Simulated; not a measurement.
**FH₄NOSi: single points with varied inputs**

How do the results and run time of FH₄NOSi respond when the settings are drawn wide?

Program: an electronic-structure code, Gaussian basis. Level of theory: the settings change from run to run. These are calculated values, not measurements.

## (1) The molecule

The geometry comes from an earlier relaxation with PBE0-D4 in a triple-zeta def2 set; it is a stationary point, not always the lowest conformer.

SMILES `N[SiH](O)F`, 8 atoms, charge 0, spin multiplicity 1.

Atoms are counted from 1 here; the program's logs count them from 0.

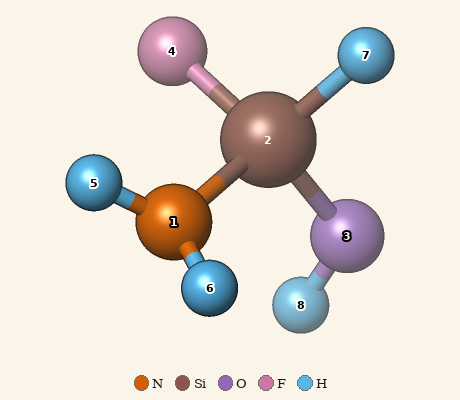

The geometry (nitrogen orange, silicon brown, oxygen purple, fluorine pink, hydrogen blue); atoms are numbered from 1 in the order of the file.

As a file:

```mol
FH4NOSi
  3D, bonds by distance, orders not assigned

  8  7  0  0  0  0  0  0  0  0999 V2000
   -1.0125    0.5820   -0.1154 N   0  0
    0.5773   -0.0147   -0.1822 Si  0  0
    0.8374   -1.0942    1.0091 O   0  0
    0.6942   -0.6658   -1.6344 F   0  0
   -1.4688    0.9167   -0.9480 H   0  0
   -1.3755    1.0220    0.7136 H   0  0
    1.6855    0.9487   -0.0553 H   0  0
    0.1547   -1.7518    1.1569 H   0  0
  1  2  8  0
  2  3  8  0
  2  4  8  0
  1  5  8  0
  1  6  8  0
  2  7  8  0
  3  8  8  0
M  END
```

## (2) B97/6-31G*

This run has a grid of angular degree 23.

Input file in.yaml:

```yaml
crystal:
  periodic: [false, false, false]
  atoms:
    - {symbol: N, position_ang: [-1.012515, 0.582046, -0.115386]}
    - {symbol: Si, position_ang: [0.577270, -0.014723, -0.182209]}
    - {symbol: O, position_ang: [0.837435, -1.094232, 1.009133]}
    - {symbol: F, position_ang: [0.694220, -0.665777, -1.634396]}
    - {symbol: H, position_ang: [-1.468789, 0.916672, -0.948003]}
    - {symbol: H, position_ang: [-1.375530, 1.022013, 0.713586]}
    - {symbol: H, position_ang: [1.685453, 0.948658, -0.055295]}
    - {symbol: H, position_ang: [0.154655, -1.751755, 1.156869]}
basis:
  gaussian: {orbitals: "6-31G*", final_grid: {core_spheres: 8, valence_spheres: 7, degree: 23}}
hamiltonian: {xc: {name: B97}}
output: {forces: true}
```

Command:

```
> dft run in.yaml --threads 2 --pin off --events-out ev --progress --plain --max-ram 22528MiB --backend cpu
```

Log (excerpt; [...] marks lines left out):

```text
Functional definition: B97
  name "B97"
  cite "Becke, J. Chem. Phys. 107, 8554 (1997) doi:10.1063/1.475007"
[...]
      + integral(e_c_pw_opposite_spin*poly(b97_u_opposite, cos0, cos1, cos2))
679 factors; integrals over basis functions are off by at most 9.1e-4 eV
[...]
mean field -14196.35940905 eV, -521.7065856446 hartree, gradient 3.8e-5 eV, S^2 0.000000; 0 other end points of the search recorded, 0 dependent functions left out
[...]
reference -14196.35942971 eV, -521.7065864039 hartree; 21, 21 occupied and 51, 51 virtual orbitals, 679 factors
Total energy: -14196.35942971 eV, -521.7065864039 hartree
Atom 0 at    -1.012515     0.582046    -0.115386 Å, force    -0.308923    -0.037728     0.049246 eV/Å
Atom 1 at     0.577270    -0.014723    -0.182209 Å, force     0.289550     0.455575    -0.042644 eV/Å
Atom 2 at     0.837435    -1.094232     1.009133 Å, force     0.447100    -0.207429     0.559063 eV/Å
Atom 3 at     0.694220    -0.665777    -1.634396 Å, force     0.041987    -0.271852    -0.637331 eV/Å
Atom 4 at    -1.468789     0.916672    -0.948003 Å, force    -0.132184     0.096435    -0.216990 eV/Å
Atom 5 at    -1.375530     1.022013     0.713586 Å, force    -0.113738     0.135507     0.222893 eV/Å
Atom 6 at     1.685453     0.948658    -0.055295 Å, force     0.077627     0.051371     0.054260 eV/Å
Atom 7 at     0.154655    -1.751755     1.156869 Å, force    -0.301420    -0.221879     0.011503 eV/Å
Dipole moment:    -0.496006     0.182823     0.178915 e Å
```

Run time: 0.81 s. Hardware: 2 threads of AMD EPYC 7R13, shared host.

Largest force 0.745 eV/Å, dipole 2.68 D.

## (3) CAM-B3LYP/STO-3G

Set apart from the defaults: multiplicity 3, atoms shaken by 0.08 Å.

Input file in.yaml:

```yaml
crystal:
  periodic: [false, false, false]
  atoms:
    - {symbol: N, position_ang: [-1.104901, 0.449326, -0.168902]}
    - {symbol: Si, position_ang: [0.487535, -0.017926, -0.343427]}
    - {symbol: O, position_ang: [0.765185, -0.887989, 1.076809]}
    - {symbol: F, position_ang: [0.639490, -0.725755, -1.568184]}
    - {symbol: H, position_ang: [-1.512506, 0.888481, -1.068855]}
    - {symbol: H, position_ang: [-1.272312, 1.025140, 0.694158]}
    - {symbol: H, position_ang: [1.574483, 1.147889, -0.100400]}
    - {symbol: H, position_ang: [0.114615, -1.849886, 1.142669]}
basis:
  gaussian: {orbitals: STO-3G}
magnetization: {spin_polarized: true, initial_magnetization: 2}
hamiltonian: {xc: {name: CAM-B3LYP}}
```

Same command.

Log (excerpt; [...] marks lines left out):

```text
Functional definition: CAM-B3LYP
  name "CAM-B3LYP"
  cite "Yanai, Tew & Handy, Chem. Phys. Lett. 393, 51 (2004) doi:10.1016/j.cplett.2004.06.011"
  cite "Iikura, Tsuneda, Yanai & Hirao, J. Chem. Phys. 115, 3540 (2001) doi:10.1063/1.1383587"
  cite "Becke, Phys. Rev. A 38, 3098 (1988) doi:10.1103/PhysRevA.38.3098"
  cite "Lee, Yang & Parr, Phys. Rev. B 37, 785 (1988) doi:10.1103/PhysRevB.37.785"
  cite "Vosko, Wilk & Nusair, Can. J. Phys. 58, 1200 (1980) doi:10.1139/p80-159"
[...]
  # Exact exchange under (alpha + beta erf(omega r))/r, Becke's under what is left of 1/r.
[...]
364 factors; integrals over basis functions are off by at most 3.3e-5 eV
147 factors; integrals over basis functions are off by at most 2.1e-6 eV
[...]
mean field -14005.88700796 eV, -514.7068540112 hartree, gradient 8.0e-5 eV, S^2 2.002692; 2 other end points of the search recorded, 0 dependent functions left out
reference -14005.88708812 eV, -514.7068569570 hartree; 22, 20 occupied and 6, 8 virtual orbitals, 364 factors
Total energy: -14005.88708812 eV, -514.7068569570 hartree
```

Run time: 0.85 s. Hardware: 2 threads of AMD EPYC 7R13, shared host.

⟨S²⟩ 2.003.

## (4) B97M-V/x2c-TZVPPall

Options: atoms shaken by 0.08 Å, high accuracy.

Input file in.yaml:

```yaml
crystal:
  periodic: [false, false, false]
  atoms:
    - {symbol: N, position_ang: [-1.056771, 0.605936, -0.267808]}
    - {symbol: Si, position_ang: [0.605745, 0.062379, -0.221779]}
    - {symbol: O, position_ang: [0.951939, -1.300280, 1.050941]}
    - {symbol: F, position_ang: [0.778071, -0.862812, -1.530907]}
    - {symbol: H, position_ang: [-1.377173, 0.898061, -0.915869]}
    - {symbol: H, position_ang: [-1.451425, 1.179741, 0.621837]}
    - {symbol: H, position_ang: [1.737197, 1.069737, -0.129023]}
    - {symbol: H, position_ang: [0.180998, -1.693182, 1.204578]}
basis:
  gaussian: {orbitals: x2c-TZVPPall}
hamiltonian: {xc: {name: B97M-V}}
accuracy: high
```

The command is unchanged.

Log (excerpt; [...] marks lines left out):

```text
Functional definition: B97M-V
  name "B97M-V"
  cite "Mardirossian & Head-Gordon, J. Chem. Phys. 142, 074111 (2015) doi:10.1063/1.4907719"
  cite "Becke, J. Chem. Phys. 107, 8554 (1997) doi:10.1063/1.475007"
  cite "Vydrov & Van Voorhis, J. Chem. Phys. 133, 244103 (2010) doi:10.1063/1.3521275"
  # Of w^i u^j: cxij and so on, Table III.
[...]
  gx(w, u) = cx00 + cx01*u + cx02*u^2 + (cx10 + cx11*u)*w
  gss(w, u) = css00 + css02*u^2 + css10*w + (css32*w^3 + css42*w^4)*u^2
  gos(w, u) = cos00 + cos01*u + cos03*u^3 + cos10*w + cos32*w^3*u^2
[...]
      + integral(e_c_pw_mod_opposite_spin*gos(b97_w_opposite, b97_u_opposite)) + vv10(b, c)
3274 factors; integrals over basis functions are off by at most 6.9e-9 eV
[...]
mean field -14217.67443346 eV, -522.4898983437 hartree, gradient 4.9e-8 eV, S^2 0.000000; 0 other end points of the search recorded, 0 dependent functions left out
reference -14217.67443910 eV, -522.4898985510 hartree; 21, 21 occupied and 170, 170 virtual orbitals, 3274 factors
Total energy: -14217.67443910 eV, -522.4898985510 hartree
Relativity: scalar
```

Wall time 26 s (2 threads of AMD EPYC 7R13, shared host); peak memory 1 GiB.

## (5) PBE0-DH/6-31G*

This run has density fitting with def2-universal-jkfit, a grid of angular degree 11, the search for lower states set to light.

Input file in.yaml:

```yaml
crystal:
  periodic: [false, false, false]
  atoms:
    - {symbol: N, position_ang: [-1.012515, 0.582046, -0.115386]}
    - {symbol: Si, position_ang: [0.577270, -0.014723, -0.182209]}
    - {symbol: O, position_ang: [0.837435, -1.094232, 1.009133]}
    - {symbol: F, position_ang: [0.694220, -0.665777, -1.634396]}
    - {symbol: H, position_ang: [-1.468789, 0.916672, -0.948003]}
    - {symbol: H, position_ang: [-1.375530, 1.022013, 0.713586]}
    - {symbol: H, position_ang: [1.685453, 0.948658, -0.055295]}
    - {symbol: H, position_ang: [0.154655, -1.751755, 1.156869]}
basis:
  gaussian: {orbitals: "6-31G*", fitting: {mean_field: def2-universal-jkfit}, final_grid: {core_spheres: 5, valence_spheres: 4, degree: 11}}
hamiltonian: {xc: {name: PBE0-DH}}
scf: {lower_state_search: light}
```

Launched as before.

Log (excerpt; [...] marks lines left out):

```text
Functional definition: PBE0-DH
  name "PBE0-DH"
  cite "Brémond & Adamo, J. Chem. Phys. 135, 024106 (2011) doi:10.1063/1.3604569"
  cite "Perdew, Burke & Ernzerhof, Phys. Rev. Lett. 77, 3865 (1996) doi:10.1103/PhysRevLett.77.3865"
[...]
431 factors; integrals over basis functions are off by at most 7.0e-2 eV
[...]
mean field -14186.03130829 eV, -521.3270349423 hartree, gradient 7.8e-6 eV, S^2 0.000000; 0 other end points of the search recorded, 0 dependent functions left out
8 core orbitals not correlated: weight in the atoms' cores, before any rotation towards them, 1.000 or more for the frozen orbitals, at most 0.000 for the correlated occupied ones
reference -14186.03132180 eV, -521.3270354386 hartree; 13, 13 occupied and 51, 51 virtual orbitals, 431 factors
second order -19.83448336 eV of doubles, -0.00000000 eV of singles
Total energy: -14188.51063222 eV, -521.4181484160 hartree
```

Run time: 0.71 s. Hardware: 2 threads of AMD EPYC 7R13, shared host.

## (6) HSE06/aug-cc-pVTZ

Set apart from the defaults: a grid of angular degree 11, D3(BJ) with three-body dispersion, high accuracy.

Edit in.yaml of step 5 so:

```diff
@@ -12,4 +12,5 @@
 basis:
-  gaussian: {orbitals: "6-31G*", fitting: {mean_field: def2-universal-jkfit}, final_grid: {core_spheres: 5, valence_spheres: 4, degree: 11}}
-hamiltonian: {xc: {name: PBE0-DH}}
-scf: {lower_state_search: light}
+  gaussian: {orbitals: aug-cc-pVTZ, final_grid: {core_spheres: 5, valence_spheres: 4, degree: 11}}
+hamiltonian: {xc: {name: HSE06}, dispersion: d3bjatm}
+accuracy: high
+output: {forces: true}
```

Command:

```
> dft run in.yaml --threads 2 --pin off --events-out ev --progress --plain --max-ram 22528MiB --backend cuda --devices 0, --max-vram 18GiB
```

Log (excerpt; [...] marks lines left out):

```text
Functional definition: HSE06
  name "HSE06"
  cite "Heyd, Scuseria & Ernzerhof, J. Chem. Phys. 118, 8207 (2003) doi:10.1063/1.1564060"
  cite "Krukau, Vydrov, Izmaylov & Scuseria, J. Chem. Phys. 125, 224106 (2006) doi:10.1063/1.2404663"
  cite "Heyd & Scuseria, J. Chem. Phys. 120, 7274 (2004) doi:10.1063/1.1668634"
  cite "Ernzerhof & Perdew, J. Chem. Phys. 109, 3313 (1998) doi:10.1063/1.476928"
  cite "Perdew, Burke & Ernzerhof, Phys. Rev. Lett. 77, 3865 (1996) doi:10.1103/PhysRevLett.77.3865"
  parent pbe
[...]
  # The whole range is PBE's own exchange, as in plane waves. The composition of these papers is wPBEh.
[...]
4329 factors; integrals over basis functions are off by at most 3.8e-9 eV
144 factors; integrals over basis functions are off by at most 2.2e-9 eV
[...]
mean field -14193.53879092 eV, -521.6029298401 hartree, gradient 8.7e-8 eV, S^2 0.000000; 0 other end points of the search recorded, 0 dependent functions left out
[...]
reference -14193.53879725 eV, -521.6029300727 hartree; 21, 21 occupied and 259, 259 virtual orbitals, 4329 factors
Total energy: -14193.61976616 eV, -521.6059056253 hartree
Atom 0 at    -1.012515     0.582046    -0.115386 Å, force    -0.162440     0.088854     0.031963 eV/Å
Atom 1 at     0.577270    -0.014723    -0.182209 Å, force     0.100710     0.157708     0.190332 eV/Å
Atom 2 at     0.837435    -1.094232     1.009133 Å, force    -0.042132    -0.150406     0.180106 eV/Å
Atom 3 at     0.694220    -0.665777    -1.634396 Å, force     0.006902    -0.105680    -0.337198 eV/Å
Atom 4 at    -1.468789     0.916672    -0.948003 Å, force    -0.053256    -0.003891     0.004597 eV/Å
Atom 5 at    -1.375530     1.022013     0.713586 Å, force     0.045954     0.027991    -0.088248 eV/Å
Atom 6 at     1.685453     0.948658    -0.055295 Å, force     0.024691     0.039812     0.005765 eV/Å
Atom 7 at     0.154655    -1.751755     1.156869 Å, force     0.079571    -0.054389     0.012684 eV/Å
Dipole moment:    -0.445352     0.194637     0.190262 e Å
```

Run time: 12 s. Hardware: 1 × H100 (card shared with other runs) with 2 threads of AMD EPYC 7R13, shared host; peak host memory 1.3 GiB.

Largest force 0.353 eV/Å, dipole 2.51 D.

[end of part 1 of 2]
